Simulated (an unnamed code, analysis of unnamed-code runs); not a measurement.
# V_Cl in SrCl2 (Fm-3m), charge 0

How does the lattice of SrCl2 (Fm-3m) respond to V_Cl at charge 0, and which states lie at the filling edge? The model is a cell of 48 host atoms with 1 Cl taken out.

Calculated with the unnamed code; plane-wave PAW DFT, r2SCAN; relaxation and single points of a defect supercell.

## Step 1: The starting structure

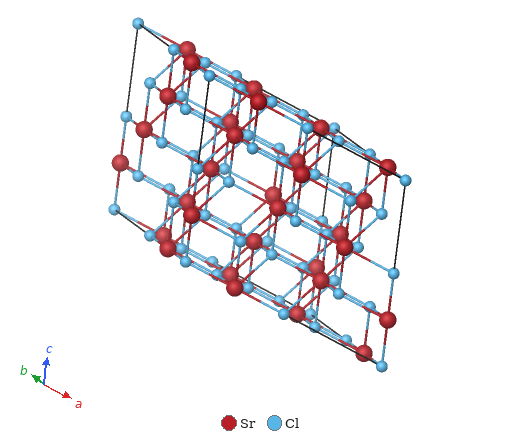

Start, viewed slightly off an axis; strontium red, chlorine blue. Some periodic images of atoms are drawn too.

The cell holds 47 atoms: 16 Sr and 31 Cl. Cell: a = 12.115 Å, b = 12.115 Å, c = 12.115 Å, α = 109.5°, β = 109.5°, γ = 109.5°. It derives from SrCl2 (space group Fm-3m). Nearest the centre at fractional (0.500, 0.500, 0.250): Sr11 at 3.03 Å, Sr16 at 3.03 Å, Sr10 at 3.03 Å, Sr7 at 3.03 Å, Cl47 at 3.50 Å, Cl43 at 3.50 Å, Cl46 at 3.50 Å, Cl37 at 3.50 Å.

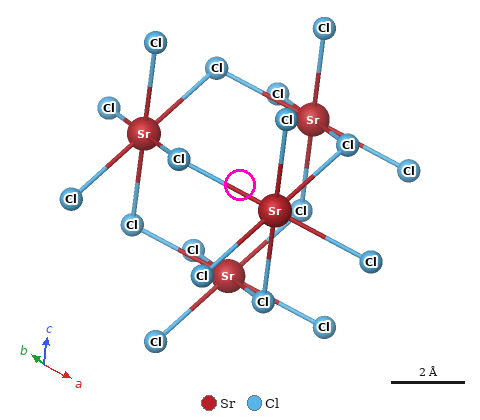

The atoms within 5 Å of the centre. A ring marks the centre wherever it is empty.

Screening for the image-charge correction: ε∞ = 3.02, ε0 = 7.80, from a response run on this crystal (DFPT, PBEsol) at that run's own cell.

The cell's shortest repeat is 12.1 Å.

The total moment is held at 1 μB.

## Step 2: Relaxation, r2SCAN

Each atom starts 0.05 Å or so off its site in a random direction: a symmetric start keeps its symmetry, and would miss off-centre moves and Jahn–Teller distortions. Forces are taken at the zone centre alone. The electron count is odd, so at least one spin is unpaired; this run locks the moment at 1 μB.

File q0_M1.relax_smeared/input.yaml:

```yaml
crystal:
  lattice:
    - [-6.99445456, 6.99445456, 6.99445456]
    - [6.99445456, -6.99445456, 6.99445456]
    - [6.99445456, 6.99445456, -6.99445456]
  atoms:
    - { symbol: Sr, position: [0.0, 0.0, 0.0] }
    - { symbol: Sr, position: [0.0, 0.25, 0.75] }
    - { symbol: Sr, position: [0.0, 0.5, 0.5] }
    - { symbol: Sr, position: [0.0, 0.75, 0.25] }
    - { symbol: Sr, position: [0.25, 0.0, 0.75] }
    - { symbol: Sr, position: [0.25, 0.25, 0.5] }
    - { symbol: Sr, position: [0.25, 0.5, 0.25] }
    - { symbol: Sr, position: [0.25, 0.75, 0.0] }
    - { symbol: Sr, position: [0.5, 0.0, 0.5] }
    - { symbol: Sr, position: [0.5, 0.25, 0.25] }
    - { symbol: Sr, position: [0.5, 0.5, 0.0] }
    - { symbol: Sr, position: [0.5, 0.75, 0.75] }
    - { symbol: Sr, position: [0.75, 0.0, 0.25] }
    - { symbol: Sr, position: [0.75, 0.25, 0.0] }
    - { symbol: Sr, position: [0.75, 0.5, 0.75] }
    - { symbol: Sr, position: [0.75, 0.75, 0.5] }
    - { symbol: Cl, position: [0.0, 0.0, 0.25] }
    - { symbol: Cl, position: [0.0, 0.25, 0.0] }
    - { symbol: Cl, position: [0.0, 0.5, 0.75] }
    - { symbol: Cl, position: [0.0, 0.75, 0.5] }
    - { symbol: Cl, position: [0.25, 0.0, 0.0] }
    - { symbol: Cl, position: [0.25, 0.25, 0.75] }
    - { symbol: Cl, position: [0.25, 0.5, 0.5] }
    - { symbol: Cl, position: [0.25, 0.75, 0.25] }
    - { symbol: Cl, position: [0.5, 0.0, 0.75] }
    - { symbol: Cl, position: [0.5, 0.25, 0.5] }
    - { symbol: Cl, position: [0.5, 0.5, 0.25] }
    - { symbol: Cl, position: [0.5, 0.75, 0.0] }
    - { symbol: Cl, position: [0.75, 0.0, 0.5] }
    - { symbol: Cl, position: [0.75, 0.25, 0.25] }
    - { symbol: Cl, position: [0.75, 0.5, 0.0] }
    - { symbol: Cl, position: [0.75, 0.75, 0.75] }
    - { symbol: Cl, position: [0.0, 0.0, 0.75] }
    - { symbol: Cl, position: [0.0, 0.25, 0.5] }
    - { symbol: Cl, position: [0.0, 0.5, 0.25] }
    - { symbol: Cl, position: [0.0, 0.75, 0.0] }
    - { symbol: Cl, position: [0.25, 0.0, 0.5] }
    - { symbol: Cl, position: [0.25, 0.25, 0.25] }
    - { symbol: Cl, position: [0.25, 0.5, 0.0] }
    - { symbol: Cl, position: [0.25, 0.75, 0.75] }
    - { symbol: Cl, position: [0.5, 0.0, 0.25] }
    - { symbol: Cl, position: [0.5, 0.25, 0.0] }
    - { symbol: Cl, position: [0.5, 0.5, 0.75] }
    - { symbol: Cl, position: [0.5, 0.75, 0.5] }
    - { symbol: Cl, position: [0.75, 0.0, 0.0] }
    - { symbol: Cl, position: [0.75, 0.25, 0.75] }
    - { symbol: Cl, position: [0.75, 0.5, 0.5] }
    - { symbol: Cl, position: [0.75, 0.75, 0.25] }
  supercell: [1, 1, 1]
  defects: [{ vacancy: 26 }]
basis:
  ecutwfc: 500
  xc_grid: 2
hamiltonian:
  xc: r2scan
kpoints:
  mp_grid: { grid: [1, 1, 1] }
magnetization:
  spin_polarized: true
  initial_magnetization: 1
  spin_locking: { lock_magnetization: hard }
scf:
  occupations: { method: fermi_dirac, width: 0.01 }
  max_iter: 60
output:
  forces: true
  charged_corrections: { epsilon: 3.02, static_epsilon: 7.8 }
relax:
  f_tol: 0.01
  max_steps: 80
  random_displacement: { amplitude: 0.05, seed: 8 }
checkpoint:
  write: "../q0_M1.relax_smeared.run"
  compress: false
  write_wavefunctions: true
  write_every: 100000
```

On the command line:

```
> dft run input.yaml --threads 4 --pin off --max-ram 7536MiB --backend cpu --events-out ev --progress --plain --runs-dir out
```

Numbers of over 12 decimals in the logs are rounded to 6 here.

Output:

```text
[... repeated set-up lines and file paths are left out, and long positions are rounded to six places ...]
Warning: This run holds its total moment fixed (magnetization.spin_locking.lock_magnetization: hard) and mixes its density by anderson or broyden (scf.mixing.algorithm, typed or taken by auto). [...]
Engine: dft, x86_64-unknown-linux-gnu
Pseudopotentials: kind: paw
Pseudopotential: Sr, paw, valence charge 10, recommended cutoff 500 eV (meta_gga), Sr.paw
Pseudopotential: Cl, paw, valence charge 7, recommended cutoff 500 eV (meta_gga), Cl.paw
Functional definition: r2SCAN
  parameter k0 = 0.174
  parameter k1 = 0.065
  parameter a1 = 4.9479
  exchange = r2scan_x(k0 = k0, k1 = k1, a1 = a1)
  correlation = r2scan_c
Crystal: 47 atoms, lattice volume = 1368.742 Å³
Basis set: ecut = 500 eV, 34881 PW (Γ), exchange–correlation on 180×180×180 points (8 copies of the dense FFT grid, shifted against one another)
Bands: 236, of which v1, the nominal top of the filled ones, is band 189 counted from 1 (188 counted from 0)
Symmetry: 1 space group operations
k-points: 1
Non-local potential: Sr, projectors of the file, l = 0: 3, l = 1: 2, l = 2: 2
Non-local potential: Cl, projectors of the file, l = 0: 2, l = 1: 2, l = 2: 2
PAW form: soft (Blöchl's): semilocal exchange-correlation on the pseudo side does not see the compensation charge
PAW frozen core: Sr, regenerated for the run's functional (the file was generated under x = pbe(κ = 0.804, μ = 0.219515), c = pbe(β = 0.066725))
PAW frozen core: Cl, regenerated for the run's functional (the file was generated under x = pbe(κ = 0.804, μ = 0.219515), c = pbe(β = 0.066725))
PAW one-centre angular grid: Sr, 302 points (default); XC on 160 Gauss nodes
PAW one-centre angular grid: Cl, 302 points (default); XC on 160 Gauss nodes
Initial density: superposition of atomic densities (chi_scale 0.1, normalization cell, long waves kept (reshape's long-wave potential 0.17 eV rms))
Starting moments: Σ|m| = 1 μB on 47 of 47 sites
Initial wavefunctions: pseudopotential atomic-orbital guess
Functional: x = r2scan, c = r2scan; τ floored in thin density (d = 2e-4 eV/Å³)
SCF iter   1: F=—  HF=-90616.800424 eV  |F-HF|=—  |Δ(HF+E_count)|=         —  Δρ=1.97e-2 (↑1.96e-2 ↓1.97e-2)  dr2=3.76e1  dr2_τ=3.98e-1  dr2_m=3.05e-2  M=1.000 μB ∫|m|=1.033 μB  β_m=1.20  ethr=3.10e-3  ⟨swp⟩=13.0  Hψ=3170  notcnv=0  defer=24
preconditioner: auto → Resta (q_TF=auto, 2.201 Å⁻¹)  ε∞=4.8  [insulator: Δε(μ)=1.351 eV  Ē_g=7.067 eV  σ=0.010 eV  W_gap=1.00  n_scr=248 (ndim 8)  ℏωp=13.7 eV  f_vac=0.014  D(μ)=0.00/eV (n_scr^D=0)  ε∞_Penn≈4.8]
spin=Collinear: Resta preconditioning applied to the charge; magnetization (m = ρ↑ − ρ↓) channel mixes plain (no charge-response kernel on spin).
SCF iter   2: F=—  HF=-90609.781386 eV  |F-HF|=—  |Δ(HF+E_count)|=    7.02e0  Δρ=1.30e-2 (↑1.30e-2 ↓1.30e-2)  dr2=1.81e1  dr2_τ=4.22e-2  dr2_m=6.43e-4  M=1.000 μB ∫|m|=1.077 μB  β_m=1.20  ethr=3.10e-3  ⟨swp⟩=4.0  Hψ=759  notcnv=0  defer=82  κ⁻¹=1.0e0(r=1)
SCF iter   3: F=—  HF=-90603.206699 eV  |F-HF|=—  |Δ(HF+E_count)|=    6.57e0  Δρ=4.44e-3 (↑4.32e-3 ↓4.44e-3)  dr2=2.32e0  dr2_τ=1.61e-2  dr2_m=1.87e-3  M=1.000 μB ∫|m|=1.042 μB  β_m=1.20  ethr=3.10e-3  ⟨swp⟩=5.5  Hψ=815  notcnv=0  defer=82  κ⁻¹=3.2e-2(r=2)
SCF iter   4: F=—  HF=-90602.805788 eV  |F-HF|=—  |Δ(HF+E_count)|=   4.01e-1  Δρ=3.45e-3 (↑3.45e-3 ↓3.41e-3)  dr2=9.21e-1  dr2_τ=7.72e-3  dr2_m=3.97e-4  M=1.000 μB ∫|m|=1.046 μB  β_m=1.20  ethr=6.14e-4  ⟨swp⟩=4.0  Hψ=976  notcnv=0  defer=87  κ⁻¹=9.0e-3(r=3)
SCF iter   5: F=—  HF=-90602.736303 eV  |F-HF|=—  |Δ(HF+E_count)|=   6.95e-2  Δρ=1.11e-3 (↑1.11e-3 ↓1.10e-3)  dr2=8.47e-2  dr2_τ=1.05e-3  dr2_m=7.62e-4  M=1.000 μB ∫|m|=1.043 μB  β_m=1.20  ethr=2.44e-4  ⟨swp⟩=5.0  Hψ=874  notcnv=0  defer=87  κ⁻¹=1.1e-3(r=4)
SCF iter   6: F=—  HF=-90602.750902 eV  |F-HF|=—  |Δ(HF+E_count)|=   1.46e-2  Δρ=8.03e-4 (↑7.97e-4 ↓8.03e-4)  dr2=4.02e-2  dr2_τ=3.76e-4  dr2_m=8.21e-5  M=1.000 μB ∫|m|=1.038 μB  β_m=1.20  ethr=2.25e-5  ⟨swp⟩=4.0  Hψ=632  notcnv=0  defer=87  κ⁻¹=4.4e-4(r=5)
SCF iter   7: F=—  HF=-90602.772076 eV  |F-HF|=—  |Δ(HF+E_count)|=   2.12e-2  Δρ=2.83e-4 (↑2.76e-4 ↓2.83e-4)  dr2=4.90e-3  dr2_τ=5.52e-5  dr2_m=9.58e-5  M=1.000 μB ∫|m|=1.037 μB  β_m=1.20  ethr=1.07e-5  ⟨swp⟩=4.5  Hψ=656  notcnv=0  defer=87  κ⁻¹=1.1e-4(r=6)
SCF iter   8: F=—  HF=-90602.775864 eV  |F-HF|=—  |Δ(HF+E_count)|=   3.79e-3  Δρ=2.20e-4 (↑2.20e-4 ↓2.20e-4)  dr2=2.03e-3  dr2_τ=3.89e-5  dr2_m=3.22e-6  M=1.000 μB ∫|m|=1.036 μB  β_m=1.20  ethr=1.30e-6  ⟨swp⟩=3.0  Hψ=588  notcnv=0  defer=87  κ⁻¹=1.8e-5(r=7)
SCF iter   9: F=—  HF=-90602.775450 eV  |F-HF|=—  |Δ(HF+E_count)|=   4.14e-4  Δρ=7.59e-5 (↑6.96e-5 ↓7.59e-5)  dr2=2.64e-4  dr2_τ=5.93e-6  dr2_m=9.04e-6  M=1.000 μB ∫|m|=1.037 μB  β_m=1.20  ethr=5.39e-7  ⟨swp⟩=3.0  Hψ=631  notcnv=0  defer=87  κ⁻¹=6.4e-6(r=8)
SCF iter  10: F=—  HF=-90602.775837 eV  |F-HF|=—  |Δ(HF+E_count)|=   3.87e-4  Δρ=3.44e-5 (↑3.26e-5 ↓3.44e-5)  dr2=2.97e-5  dr2_τ=1.34e-6  dr2_m=3.07e-7  M=1.000 μB ∫|m|=1.036 μB  β_m=1.20  ethr=7.00e-8  ⟨swp⟩=2.5  Hψ=728  notcnv=0  defer=87  κ⁻¹=1.5e-6(r=8)
SCF iter  11: F=—  HF=-90602.775890 eV  |F-HF|=—  |Δ(HF+E_count)|=   5.27e-5  Δρ=2.26e-5 (↑2.26e-5 ↓2.22e-5)  dr2=1.25e-5  dr2_τ=5.66e-7  dr2_m=7.52e-8  M=1.000 μB ∫|m|=1.036 μB  β_m=1.20  ethr=7.88e-9  ⟨swp⟩=2.5  Hψ=604  notcnv=0  defer=87  κ⁻¹=3.5e-6(r=8)
SCF iter  12: F=—  HF=-90602.775928 eV  |F-HF|=—  |Δ(HF+E_count)|=   3.86e-5  Δρ=5.50e-6 (↑5.50e-6 ↓5.26e-6)  dr2=8.94e-7  dr2_τ=3.06e-8  dr2_m=6.80e-8  M=1.000 μB ∫|m|=1.036 μB  β_m=1.20  ethr=6.63e-10  ⟨swp⟩=2.5  Hψ=1600  notcnv=0  κ⁻¹=1.2e-6(r=8)
SCF iter  13: F=-90602.775927 eV  HF=-90602.775928 eV  |F-HF|=1.93e-7  |Δ(HF+E_count)|=   8.14e-7  Δρ=2.22e-6 (↑2.09e-6 ↓2.22e-6)  dr2=2.11e-7  dr2_τ=5.52e-9  dr2_m=6.11e-9  M=1.000 μB ∫|m|=1.036 μB  ethr=2.37e-10  ⟨swp⟩=4.0  Hψ=1236  notcnv=0
SCF 1 converged in 13 iterations: F = -90602.775927 eV  dr2 = 2.11e-7
  greatest PAW one-centre occupation: 0.988 electrons in one spin orbital (limit 2), on the Sr atom at site 6 (counted from 0), in its partial waves of l = 0
relax step   1: F+E_penalty+E_count = -90602.77592747 eV  Δ(F+E_penalty+E_count) = +0.000e0 eV  max|allowed force component| = 2.719e-1 eV/Å  Δτ_max = 0.0000 Å  (13 SCF iters, dr2 threshold 2.50e-6 eV, accepted)
[... the SCF cycles and remarks between the steps are left out from here to the last step ...]
relax step   2: F+E_penalty+E_count = -90602.95255692 eV  Δ(F+E_penalty+E_count) = -1.766e-1 eV  max|allowed force component| = 1.621e-1 eV/Å  Δτ_max = 0.1012 Å  (9 SCF iters, dr2 threshold 4.62e-6 eV, accepted)
relax step   3: F+E_penalty+E_count = -90602.99195758 eV  Δ(F+E_penalty+E_count) = -3.940e-2 eV  max|allowed force component| = 5.723e-3 eV/Å  Δτ_max = 0.0377 Å  (8 SCF iters, dr2 threshold 1.64e-6 eV, accepted)
iter 1 solved again at ethr=1.06e-10 eV; its pass at ethr=3.10e-3 eV (dr2=4.01e-7 eV) is discarded
SCF iter   1: F=—  HF=-90602.991957 eV  |F-HF|=—  |Δ(HF+E_count)|=         —  Δρ=2.78e-6 (↑2.78e-6 ↓2.68e-6)  dr2=4.01e-7  dr2_τ=5.39e-9  dr2_m=4.19e-9  M=1.000 μB ∫|m|=1.038 μB  β_m=1.20  ethr=1.06e-10  ⟨swp⟩=1.0  Hψ=1469  notcnv=0  defer=86
SCF iter   2: F=—  HF=-90602.991957 eV  |F-HF|=—  |Δ(HF+E_count)|=   7.23e-8  Δρ=2.02e-6 (↑2.01e-6 ↓2.02e-6)  dr2=2.41e-7  dr2_τ=2.47e-9  dr2_m=2.53e-10  M=1.000 μB ∫|m|=1.038 μB  β_m=1.20  ethr=1.06e-10  ⟨swp⟩=2.5  Hψ=553  notcnv=0  defer=86  κ⁻¹=1.0e0(r=1)
SCF iter   3: F=—  HF=-90602.991958 eV  |F-HF|=—  |Δ(HF+E_count)|=   3.06e-7  Δρ=7.69e-7 (↑7.69e-7 ↓7.62e-7)  dr2=5.54e-8  dr2_τ=4.95e-10  dr2_m=9.04e-10  M=1.000 μB ∫|m|=1.038 μB  β_m=1.20  ethr=2.65e-11  ⟨swp⟩=2.5  Hψ=1443  notcnv=0  κ⁻¹=8.7e-2(r=2)
SCF iter   4: F=-90602.991958 eV  HF=-90602.991958 eV  |F-HF|=5.20e-8  |Δ(HF+E_count)|=   1.88e-8  Δρ=3.96e-7 (↑3.67e-7 ↓3.96e-7)  dr2=1.30e-8  dr2_τ=5.06e-11  dr2_m=3.28e-10  M=1.000 μB ∫|m|=1.038 μB  ethr=1.47e-11  ⟨swp⟩=4.0  Hψ=1079  notcnv=0
SCF 4 converged in 4 iterations: F = -90602.991958 eV  dr2 = 1.30e-8
relax step   4: F+E_penalty+E_count = -90602.99195769 eV  Δ(F+E_penalty+E_count) = -1.047e-7 eV  max|allowed force component| = 5.605e-3 eV/Å  Δτ_max = 0.0000 Å  (4 SCF iters, accepted)
NSCF: frozen V_eff on 1 k-points
the band table was solved once a step of the walk had ended and its energy, with any forces and stress, was formed, with the checks that follow a solve (2380 applications of the Hamiltonian). They found nothing against the state; [...]
iter 1 solved again at ethr=3.50e-12 eV; its pass at ethr=3.10e-3 eV (dr2=1.32e-8 eV) is discarded
SCF iter   1: F=—  HF=-90602.991958 eV  |F-HF|=—  |Δ(HF+E_count)|=         —  Δρ=3.95e-7 (↑3.66e-7 ↓3.95e-7)  dr2=1.30e-8  dr2_τ=4.94e-11  dr2_m=3.26e-10  M=1.000 μB ∫|m|=1.038 μB  β_m=1.20  ethr=3.50e-12  ⟨swp⟩=2.5  Hψ=1559  notcnv=0
SCF iter   2: F=-90602.991958 eV  HF=-90602.991958 eV  |F-HF|=2.91e-10  |Δ(HF+E_count)|=   4.45e-8  Δρ=2.67e-7 (↑2.67e-7 ↓2.62e-7)  dr2=8.26e-9  dr2_τ=1.90e-11  dr2_m=2.86e-11  M=1.000 μB ∫|m|=1.038 μB  ethr=3.44e-12  ⟨swp⟩=4.0  Hψ=965  notcnv=0
SCF 5 converged in 2 iterations: F = -90602.991958 eV  dr2 = 8.26e-9
NSCF: frozen V_eff on 1 k-points
the band table was solved once a step of the walk had ended and its energy, with any forces and stress, was formed, with the checks that follow a solve (1730 applications of the Hamiltonian). They found nothing against the state; [...]
SCF converged after 2 iterations
Stability not checked: this state was not tested for a lower state beside it, because the mixer in use, unlike msr1, does not test its closes by its own steps (another_mixer; see scf.mixing.algorithm and scf.lower_state_search)
Magnetization: 1.0000 μB (189.0000 up, 188.0000 down)
Absolute magnetization: 1.0371 μB (∫|ρ↑−ρ↓|, with the PAW one-centre terms)
Spin contamination: 0.0007 ħ² per cell (⟨S²⟩ above its minimum at these occupations)
Per-site moments (μB) at R_I (Å): [(0.000852659, 1.245135), (0.00085365, 1.246631), (0.000859569, 1.245749), [... 44 left out ...]
Free energy (F): -90602.991958 eV
Harris-Foulkes:  -90602.991958 eV  (|F-HF|=2.91e-10)
Internal energy: -90602.991958 eV  (E = F + TS)
E sigma→0 (E₀):  -90602.991958 eV
Fermi energy:    7.365486 (↑ 7.665998, ↓ 5.187239) eV
--- Per-component energies (eV) ---
  E_band       = -2666.470803
  E_kinetic    = 8923.662194
  E_local      = -19126.210546  (includes V_loc(G=0)·N_el)
  E_nonlocal   = 4095.661731
  E_hartree    = 5318.095503
  E_xc         = -5865.290284
  E_vxc        = -7044.938572  (∫ρ·V_xc dr)
  E_paw        = -64113.858059  (= ΣΔE_a)
  E_vpaw       = -521.369838  (= ΣTr[D̂ρ^β])
  E_aug_tail   = 0.001096  (compensation charges beyond the density's cutoff)
  E_vtau       = 370.532070  (kinetic-family band-sum trace: ∫τ·v_τ [+ j·A + Jᵃ·Aᵃ] dr)
  E_ewald      = -19828.488397
  E_core_change = -6.565195  (= ΣΔE_core)
  E_smearing   = -0.000000  (= −TS)
  E_closure    = 0.000000  (closes the sum)
  Σ components = -90602.991958   (vs F -90602.991958, Δ=0.00e0)
--- Forces (eV/Å), atoms counted from 1 ---
  atom   1  Sr    -0.00227040    -0.00153905    -0.00550403
  atom   2  Sr    -0.00293271    -0.00278463    -0.00287637
  [... 4 atoms left out ...]
  atom   7  Sr     0.00401226     0.00166785     0.00020928
  [... 2 atoms left out ...]
  atom  10  Sr     0.00064504    -0.00318315     0.00216676
  atom  11  Sr    -0.00023223     0.00389323    -0.00224049
  [... 4 atoms left out ...]
  atom  16  Sr    -0.00131888    -0.00145096     0.00061040
  [... 20 atoms left out ...]
  atom  37  Cl    -0.00272202    -0.00276382     0.00267106
  atom  38  Cl    -0.00084921     0.00085661    -0.00482904
  [... 2 atoms left out ...]
  atom  41  Cl     0.00140576     0.00009291    -0.00251308
  [... 1 atom left out ...]
  atom  43  Cl    -0.00560682    -0.00177333    -0.00050051
  [... 2 atoms left out ...]
  atom  46  Cl     0.00098973     0.00369440     0.00000220
  atom  47  Cl     0.00305367     0.00152928     0.00281557
  max |Σ_I F_I| component: 2.98e-4 eV/Å
--- Band table (eV) ---
  k-point 0 ↑: bands = ["-31.3636", "-31.3619", "-31.3616", "-31.3614", [... 228 left out ...] "10.4405", "10.7559", "10.7559", "10.7562"]
  k-point 0 ↓: bands = ["-31.3629", "-31.3612", "-31.3609", "-31.3607", [... 228 left out ...] "10.4610", "10.7666", "10.7666", "10.7667"]
--- Relaxed structure (4 steps of the walk, 4 accepted, 0 SCFs on fresh bases) ---
  F+E_penalty+E_count = -90602.99195769 eV   max|allowed force component| = 5.605e-3 eV/Å
  atoms:
    - { symbol: Sr, position: [0.000767, 0.000410, 0.000159] }
    - { symbol: Sr, position: [0.000629, 0.249909, 0.750605] }
    [... 4 atoms left out ...]
    - { symbol: Sr, position: [0.250587, 0.499720, 0.249945] }
    [... 2 atoms left out ...]
    - { symbol: Sr, position: [0.500013, 0.249734, 0.249950] }
    - { symbol: Sr, position: [0.499856, 0.499676, -0.000259] }
    [... 4 atoms left out ...]
    - { symbol: Sr, position: [0.749708, 0.749494, 0.499786] }
    [... 20 atoms left out ...]
    - { symbol: Cl, position: [0.253854, 0.253292, 0.250085] }
    - { symbol: Cl, position: [0.254048, 0.499910, 0.003569] }
    [... 2 atoms left out ...]
    - { symbol: Cl, position: [0.500252, 0.254046, 0.004041] }
    [... 1 atom left out ...]
    - { symbol: Cl, position: [0.500190, 0.746269, 0.496538] }
    [... 2 atoms left out ...]
    - { symbol: Cl, position: [0.745934, 0.499595, 0.495605] }
    - { symbol: Cl, position: [0.745697, 0.745217, 0.249647] }
```

Wall time 44 s (4 threads of AMD EPYC 9R45, shared host); peak memory 3.1 GiB.

The steps of the relaxation:

| step | energy less that of the first step (eV) | largest force component (eV/Å) |
| --- | --- | --- |
| 1 | 0.0000 | 0.2719 |
| 2 | -0.1766 | 0.1621 |
| 3 | -0.2160 | 0.0057 |
| 4 | -0.2160 | 0.0056 |

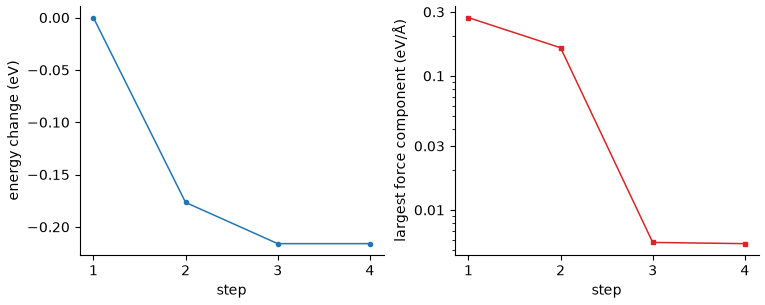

Energy and largest force along the relaxation.

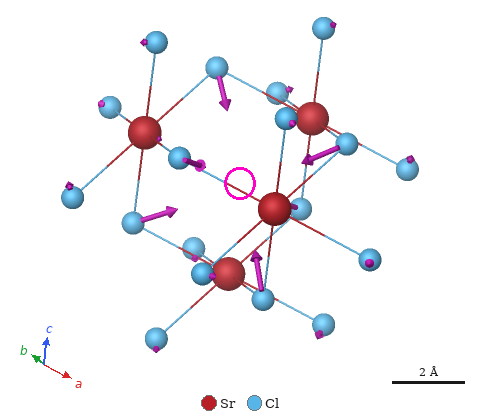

Displacements in the relaxation from the typed sites near the centre, exaggerated, the mean shift taken out; the longest in the cell stands for 0.06 Å. A ring marks the centre wherever it is empty.

The atoms that moved most (Å, from the sites as typed, ahead of the random displacement, the mean shift of all atoms taken out):

| atom | dx | dy | dz | length |
| --- | --- | --- | --- | --- |
| Cl47 | -0.003 | -0.001 | -0.059 | 0.059 |
| Cl46 | -0.002 | -0.058 | 0.001 | 0.058 |
| Cl41 | 0.058 | 0.000 | 0.003 | 0.058 |
| Cl38 | -0.001 | 0.052 | 0.004 | 0.053 |
| Cl37 | 0.000 | 0.003 | 0.051 | 0.051 |
| Cl43 | -0.049 | 0.002 | 0.001 | 0.049 |
| Cl30 | -0.006 | -0.010 | 0.006 | 0.013 |
| Cl29 | -0.007 | 0.004 | -0.010 | 0.012 |

The largest force component ends at 0.0056 eV/Å, within the tolerance of 0.01 eV/Å. The energy fell by 0.22 eV, counted from the randomly displaced start.

The atoms nearest to the centre after the run:

| atom | distance (Å) |
| --- | --- |
| Sr7 | 3.020 |
| Sr16 | 3.025 |
| Sr11 | 3.030 |
| Sr10 | 3.032 |
| Cl47 | 3.436 |
| Cl46 | 3.441 |
| Cl41 | 3.442 |
| Cl38 | 3.443 |
| Cl43 | 3.446 |
| Cl37 | 3.448 |

(Part 1 of 2 ends here.)

[Logs are printed without paths, hosts, clocks, repeated set-up lines and the standing remarks that a program may print on its own settings, such as how far it seeks lower states.]

[Hosts, paths, dates, database ids (printed as entryN), source tags and the programs' standing remarks are cut or masked in the printed files.]

[A defect's name tells the site on which it was built; relaxed atoms can leave that site.]

[For some hosts the program warned that the k-mesh of the response run may be too coarse for force constants and the static dielectric constant; such warnings are not shown here.]
